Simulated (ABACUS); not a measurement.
## Tune calculation, with input and output: La (part 1 of 2)

The run: tune calculation of La (P6₃/mmc, 4 atoms in the cell). Method and program: Kohn-Sham DFT of a periodic cell, PBEsol, PseudoDojo NC SR 0.4.1 PBEsol standard, no spin polarisation (ABACUS 3.10.1).

The structure derives from an entry of the Crystallography Open Database. It belongs to a series of runs on one base structure; here: symmetry: 1.

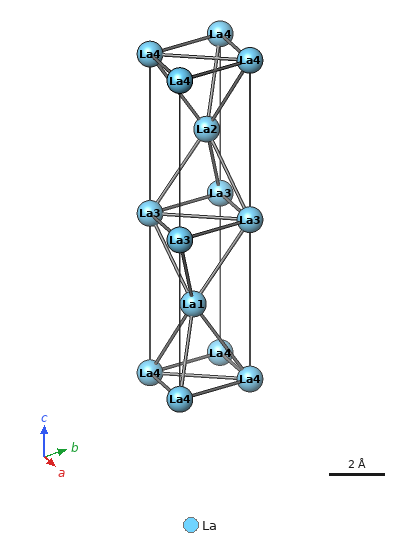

The structure (ball-and-stick view of the cell of the calculation, seen slightly off an axis; atoms are numbered from 1 in the order of the input). An atom can appear more than once, as a periodic image. Near neighbours in the periodic cell (some may lie outside the picture): La has 12 La at 3.74 to 3.77 Å.

Summary:

| quantity | value |
| --- | --- |
| outcome | converged |
| space group (tolerance 0.01 Å) | P6₃/mmc (194) |
| electrons treated | 44 |
| free energy | −3822.1223 eV |
| Fermi energy | 11.071 eV |
| gap on the k-point mesh | none (metallic) |
| pressure | −4.73 GPa |
| largest force (length of the vector) | under 0.001 eV/Å |
| hardware | 16 threads of Intel Xeon (Granite Rapids), 362 GiB of memory available, host not shared |

Remarks:

The k-point mesh is coarse for a cell of this size, so the results may not be converged.

Input:
```
INPUT_PARAMETERS
suffix              La
calculation         scf
basis_type          pw
pseudo_dir          ./
symmetry            1
dft_functional      pbesol
ecutwfc             111
pseudo_rcut         7
nspin               1
nbands              27
ks_solver           dav
smearing_method     mp
smearing_sigma      0.00734986
scf_thr             1e-08
scf_nmax            60
mixing_type         broyden
mixing_beta         0.7
cal_force           1
cal_stress          1
```

File STRU:
```
ATOMIC_SPECIES
La 138.9055 La.upf

LATTICE_CONSTANT
1.8897261246

LATTICE_VECTORS
3.7700000000 0.0000000000 0.0000000000
-1.8850000000 3.2649157723 0.0000000000
0.0000000000 0.0000000000 12.1590000000

ATOMIC_POSITIONS
Direct

La
0.0
4
0.6666666667 0.3333333333 0.2500000000 1 1 1
0.3333333333 0.6666666667 0.7500000000 1 1 1
0.0000000000 0.0000000000 0.5000000000 1 1 1
0.0000000000 0.0000000000 0.0000000000 1 1 1
```

File KPT:
```
K_POINTS
0
Gamma
3 3 1 0 0 0
```

Run as:
```bash
OMP_NUM_THREADS=1 mpirun -np 16 abacus > log
```

What the program printed:
```
ABACUS v3.10.1

               Atomic-orbital Based Ab-initio Computation at UStc

 ------------------------------------------------------------------------------------

 READING GENERAL INFORMATION
                           global_out_dir = OUT.La/
                           global_in_card = INPUT
                               pseudo_dir = ./
                              orbital_dir =
                                    DSIZE = 16
                                    GSIZE = 1

 READING UNITCELL INFORMATION
                                    ntype = 1
                  lattice constant (Bohr) = 1.88973
              lattice constant (Angstrom) = 1

 READING ATOM TYPE 1
                               atom label = La
                      L=0, number of zeta = 1
                      L=1, number of zeta = 1
                      L=2, number of zeta = 1
             number of atom for this type = 4

                        TOTAL ATOM NUMBER = 4
DIRECT COORDINATES
    atom                   x                   y                   z     mag                  vx                  vy                  vz
taud_La1            0.6666666667        0.3333333333        0.2500000000  0.0000        0.0000000000        0.0000000000        0.0000000000
taud_La2            0.3333333333        0.6666666667        0.7500000000  0.0000        0.0000000000        0.0000000000        0.0000000000
taud_La3            0.0000000000        0.0000000000        0.5000000000  0.0000        0.0000000000        0.0000000000        0.0000000000
taud_La4            0.0000000000        0.0000000000        0.0000000000  0.0000        0.0000000000        0.0000000000        0.0000000000

                          Volume (Bohr^3) = 1009.97
                             Volume (A^3) = 149.662

 Lattice vectors: (Cartesian coordinate: in unit of a_0)
                +3.77                  +0                  +0
               -1.885            +3.26492                  +0
                   +0                  +0             +12.159
 Reciprocal vectors: (Cartesian coordinate: in unit of 2 pi/a_0)
            +0.265252           +0.153143                  -0
                   -0           +0.306287                  -0
                   +0                  -0          +0.0822436
 The esolver type has been set to : ksdft_pw

                PAO radial cut off (Bohr) = 7

 Read in pseudopotential file is La.upf
                     pseudopotential type = NC
          exchange-correlation functional = PBESOL
                 nonlocal core correction = 1
                        valence electrons = 11
                                     lmax = 3
                           number of zeta = 4
                     number of projectors = 8
                           L of projector = 0
                           L of projector = 0
                           L of projector = 1
                           L of projector = 1
                           L of projector = 2
                           L of projector = 2
                           L of projector = 3
                           L of projector = 3
     initial pseudo atomic orbital number = 40

 SETUP THE ELECTRONS NUMBER
            electron number of element La = 11
      total electron number of element La = 44
            AUTOSET number of electrons:  = 44
                           occupied bands = 22
                                   NBANDS = 27
                                   NLOCAL = 36

%%%%%%%%%%%%%%%%%%%%%%%%%%%%%%%%%%%%%%%%%%%%%%%%%%%%%%%%%%%%%%%%%%%%%%%%%%%%%%%%%%%%%%%%%%%%%%%%%%%%%%%%%%
 Warning: the number of valence electrons in pseudopotential > 3 for La: [Xe] 5d1 6s2
 Pseudopotentials with additional electrons can yield (more) accurate outcomes, but may be less efficient.
 If you're confident that your chosen pseudopotential is appropriate, you can safely ignore this warning.
%%%%%%%%%%%%%%%%%%%%%%%%%%%%%%%%%%%%%%%%%%%%%%%%%%%%%%%%%%%%%%%%%%%%%%%%%%%%%%%%%%%%%%%%%%%%%%%%%%%%%%%%%%

 SETUP THE PLANE WAVE BASIS
 energy cutoff for charge/potential (unit:Ry) = 444
            fft grid for charge/potential = [ 48, 48, 160 ]
                        fft grid division = [ 1, 1, 1 ]
        big fft grid for charge/potential = [ 48, 48, 160 ]
                                     nbxx = 23040
                                     nrxx = 23040

 SETUP PLANE WAVES FOR CHARGE/POTENTIAL
                    number of plane waves = 159425
                         number of sticks = 1555

 PARALLEL PW FOR CHARGE/POTENTIAL
     PROC   COLUMNS(POT)             PW
        1             97           9967
        2             97           9967
        3             98           9964
        4             98           9964
        5             97           9965
        6             97           9967
        7             97           9967
        8             97           9967
        9             97           9965
       10             96           9960
       11             96           9960
       12             98           9962
       13             98           9962
       14             98           9962
       15             97           9961
       16             97           9965
 --------------- sum -------------------
       16           1555         159425
                            number of |g| = 3785
                                  max |g| = 40.127
                                  min |g| = 0

----------- Double Check Mixing Parameters Begin ------------
mixing_type: broyden
mixing_beta: 0.7
mixing_gg0: 1
mixing_gg0_min: 0.1
mixing_ndim: 8
----------- Double Check Mixing Parameters End ------------

 LATTICE VECTORS: (CARTESIAN COORDINATE: IN UNIT OF A0)
                +3.77                  +0                  +0
               -1.885            +3.26492                  +0
                   +0                  +0             +12.159
                       right hand lattice = 1
                                   NORM_A = 3.77
                                   NORM_B = 3.77
                                   NORM_C = 12.159
                           ALPHA (DEGREE) = 90
                           BETA  (DEGREE) = 90
                           GAMMA (DEGREE) = 120

 The lattice vectors have been changed (STRU_SIMPLE.cif)

(for optimal symmetric configuration:)
                             BRAVAIS TYPE = 4
                     BRAVAIS LATTICE NAME = 04. Hexagonal cell
                                    ibrav = 4
                                    IBRAV = 4
                                  BRAVAIS = HEXAGONAL CELL
                       LATTICE CONSTANT A = 3.77
                                C/A RATIO = 3.2252
Original cell was already a primitive cell.
                        ROTATION MATRICES = 24
              PURE POINT GROUP OPERATIONS = 12
                   SPACE GROUP OPERATIONS = 24
                                       C2 = 3
                                       C3 = 2
                                       C4 = 0
                                       C6 = 0
                                       S1 = 3
                                       S3 = 0
                                       S4 = 0
                                       S6 = 2
                              POINT GROUP = D_3d
                                       C2 = 7
                                       C3 = 2
                                       C4 = 0
                                       C6 = 2
                                       S1 = 7
                                       S3 = 2
                                       S4 = 0
                                       S6 = 2
               POINT GROUP IN SPACE GROUP = D_6h

 SETUP K-POINTS
                                    nspin = 1
                   Input type of k points = Monkhorst-Pack(Gamma)
                                   nkstot = 9
                       right hand lattice = 1
(for reciprocal lattice: )
                             BRAVAIS TYPE = 4
                     BRAVAIS LATTICE NAME = 04. Hexagonal cell
                                    ibrav = 4
                       right hand lattice = 1
(for k-lattice: )
                             BRAVAIS TYPE = 4
                     BRAVAIS LATTICE NAME = 04. Hexagonal cell
                                    ibrav = 4
                       right hand lattice = 1
                        ROTATION MATRICES = 24
                               nkstot_ibz = 3
K-POINTS REDUCTION ACCORDING TO SYMMETRY
     IBZ    DIRECT_X    DIRECT_Y    DIRECT_Z  WEIGHT  ibz2bz
       1  0.00000000  0.00000000  0.00000000  0.1111       0
       2 -0.33333333  0.33333333  0.00000000  0.6667       1
       3  0.33333333  0.33333333  0.00000000  0.2222       4

                               nkstot now = 3
[... K-POINTS DIRECT COORDINATES: 3 rows ...]

           k-point number in this process = 3
       minimum distributed K point number = 3
[... stars of the k points ...]

[... K-POINTS CARTESIAN COORDINATES: 3 rows ...]

[... K-POINTS DIRECT COORDINATES: 3 rows ...]

 SETUP PLANE WAVES FOR WAVE FUNCTIONS
     energy cutoff for wavefunc (unit:Ry) = 111
              fft grid for wave functions = [ 48, 48, 160 ]
                    number of plane waves = 23493
                         number of sticks = 433

 PARALLEL PW FOR WAVE FUNCTIONS
     PROC   COLUMNS(POT)             PW
        1             27           1473
        2             27           1473
        3             27           1473
        4             27           1473
        5             27           1475
        6             27           1465
        7             27           1465
        8             27           1465
        9             27           1465
       10             27           1465
       11             27           1465
       12             27           1465
       13             27           1465
       14             27           1465
       15             27           1465
       16             28           1476
 --------------- sum -------------------
       16            433          23493

 SETUP NONLOCAL PSEUDOPOTENTIALS IN PLANE WAVE BASIS
 La non-local projectors:
 projector 1 L=0
 projector 2 L=0
 projector 3 L=1
 projector 4 L=1
 projector 5 L=2
 projector 6 L=2
 projector 7 L=3
 projector 8 L=3
      TOTAL NUMBER OF NONLOCAL PROJECTORS = 128

 Init Non-Local PseudoPotential table :
 Init Non-Local-Pseudopotential done.

                                     npwx = 1274

 Make real space PAO into reciprocal space.
       max mesh points in Pseudopotential = 701
     dq(describe PAO in reciprocal space) = 0.01
                                    max q = 1269

 number of pseudo atomic orbitals for La is 4
WARNING: norm of atomic wavefunction # 2 of atomic type La is 0.999998, renormalized
WARNING: norm of atomic wavefunction # 3 of atomic type La is 0.993414, renormalized
WARNING: norm of atomic wavefunction # 4 of atomic type La is 0.969023, renormalized

 -------------------------------------------
 SELF-CONSISTENT
 -------------------------------------------
                                 init_chg = atomic

 PW ALGORITHM --------------- ION=   1  ELEC=   1--------------------------------
 Notice: Threshold on eigenvalues was too large.
 hsover_error=0.44 > DRHO=0.0545227
 Origin diag ethr = 0.01
 New diag ethr = 0.000123915

 Density error is 0.035109646542
                          Error Threshold = 0.000123915331262
----------------------------------------------------------
     Energy           Rydberg                 eV
```
